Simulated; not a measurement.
**Single-point calculation of CH4Mg**

The run: single-point calculation of CH4Mg. Method and program: RKS wB97M-V/def2-TZVPP.

The geometry comes from this level: PBE0-D4/def2-TZVP.

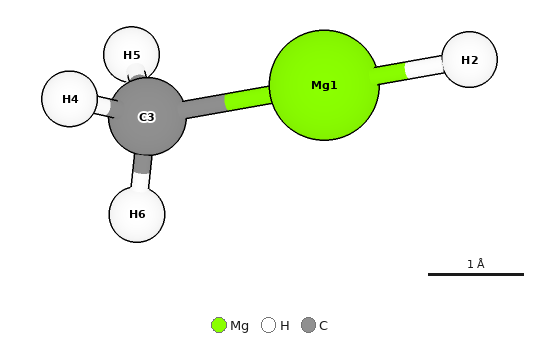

Figure 1. The structure as given in the input (ball-and-stick view, seen at a tilt; atoms are numbered from 1 in the order of the input). Sticks mark near contacts. Bond lengths as drawn: C–H 1.10 Å, C–Mg 2.08 Å and H–Mg 1.71 Å.

## Input
```yaml
crystal:
  periodic: [false, false, false]
  atoms:
    - {symbol: Mg, position_ang: [-0.820431, 0.597000, 0.911427]}
    - {symbol: H, position_ang: [-1.684672, 2.056941, 0.701448]}
    - {symbol: C, position_ang: [0.232233, -1.181782, 1.169068]}
    - {symbol: H, position_ang: [0.150148, -1.559324, 2.193722]}
    - {symbol: H, position_ang: [-0.134477, -1.973153, 0.506937]}
    - {symbol: H, position_ang: [1.299849, -1.058758, 0.958764]}
basis:
  gaussian: {orbitals: def2-TZVPP}
hamiltonian: {xc: {name: wB97M-V}}
```

Run as:
```bash
dft run in.yaml --threads 4 --pin off --events-out ev --progress --plain --max-ram 9574MiB
```

## Log
```
Functional definition: wB97M-V
  name "wB97M-V"
  cite "Mardirossian & Head-Gordon, J. Chem. Phys. 144, 214110 (2016) doi:10.1063/1.4952647"
  cite "Becke, J. Chem. Phys. 107, 8554 (1997) doi:10.1063/1.475007"
  cite "Vydrov & Van Voorhis, J. Chem. Phys. 133, 244103 (2010) doi:10.1063/1.3521275"
  # Of w^i u^j: cxij and so on, Table III.
  parameter omega = 0.3/bohr
  parameter cx = 0.15
  parameter cx01 = 1.007
  parameter cx10 = 0.259
  parameter css00 = 0.443
  parameter css04 = -1.437
  parameter css10 = -4.535
  parameter css20 = -3.390
  parameter css43 = 4.278
  parameter cos00 = 1.000
  parameter cos10 = 1.358
  parameter cos20 = 2.924
  parameter cos21 = -8.812
  parameter cos60 = -1.390
  parameter cos61 = 9.142
  parameter b = 6.0
  parameter c = 0.01
  gx(w, u) = 1 - cx + cx01*u + cx10*w
  gss(w, u) = css00 + css04*u^4 + css10*w + css20*w^2 + css43*w^4*u^3
  gos(w, u) = cos00 + cos10*w + (cos20 + cos21*u)*w^2 + (cos60 + cos61*u)*w^6
  exchange = spin_sum(e_x_unif_sr(omega)*gx(b97_w, b97_u_x)) + cx*exact_x_sr(omega) + exact_x_lr(omega)
  correlation = spin_sum(e_c_pw_mod_same_spin*gss(b97_w, b97_u_same))
      + integral(e_c_pw_mod_opposite_spin*gos(b97_w_opposite, b97_u_opposite)) + vv10(b, c)
704 factors; their error is unknown
198 factors; integrals over basis functions are off by at most 2.8e-5 eV
mean field evaluation 1: about -6540.9304 eV, gradient 4.2e1 eV
mean field evaluation 2: about -6541.9830 eV, gradient 3.5e1 eV
mean field evaluation 4: about -6545.1124 eV, gradient 3.7e-1 eV
mean field evaluation 8: about -6545.1245 eV, gradient 2.7e-1 eV
mean field -6545.12459822 eV, -240.5288925397 hartree, gradient 4.0e-5 eV, S^2 0.000000; 0 other end points of the search recorded, 0 dependent functions left out
reference -6545.12465707 eV, -240.5288947025 hartree; 11, 11 occupied and 108, 108 virtual orbitals, 704 factors
Total energy: -6545.12465707 eV, -240.5288947025 hartree
```

## Results in brief

| quantity | value |
| --- | --- |
| outcome | converged |
| total energy | −6545.1247 eV |
| SCF solution under orbital rotations | stable |
| hardware | 4 threads of Arm Neoverse V1, 23 GiB of memory available, shared host |
| wall time | 1.9 s (CPU time 7.1 s) |
| peak memory | 0.42 GiB |
